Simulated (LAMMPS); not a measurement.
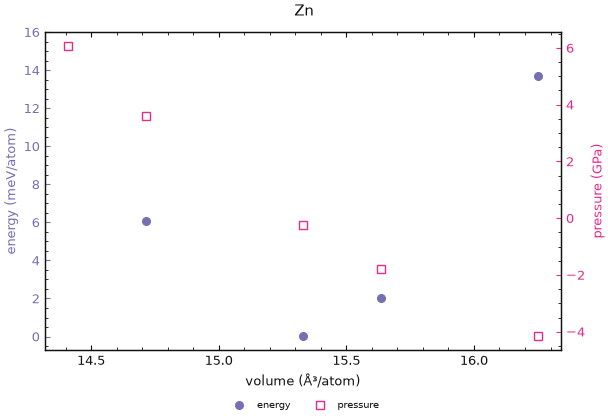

The picture above shows the energy and pressure against volume for Zn, space group P6_3/mmc (No. 194).

Structure:
```
CELL_PARAMETERS angstrom
2.67000 0.00000 0.00000
-1.33500 2.31229 0.00000
0.00000 0.00000 4.96600
ATOMIC_POSITIONS crystal
Zn 0.66667 0.33333 0.75000
Zn 0.33333 0.66667 0.25000
```

How it was computed, with LAMMPS 22 Jul 2025 update 4: interatomic potential or force field; energies at scaled volumes of the given cell, shape and fractions fixed unless a setting frees them, counted from the fit's minimum, third-order Birch-Murnaghan fit.

| setting | value |
| --- | --- |
| method | ReaxFF |
| potentials | ffield.reax.ZnOH |

The points at volume 15.02 Å³/atom and 15.94 Å³/atom are left out of the plot. What values does the calculation give there?

```json
{"volume (Å³/atom)": "15.02", "energy (meV/atom)": "1.22", "pressure (GPa)": "1.51"}
{"volume (Å³/atom)": "15.94", "energy (meV/atom)": "6.73", "pressure (GPa)": "-3.08"}
```

Keep in mind: shape and atomic fractions are frozen while scaling, which makes layered, chain and framework solids too stiff.

Run time: the LAMMPS run behind this took 0.4 s of wall time on one thread of Intel Xeon Platinum 8488C (Sapphire Rapids). Command: `lmp -in in.lammps -log none -nocite`. The host was shared, so the time is rough.
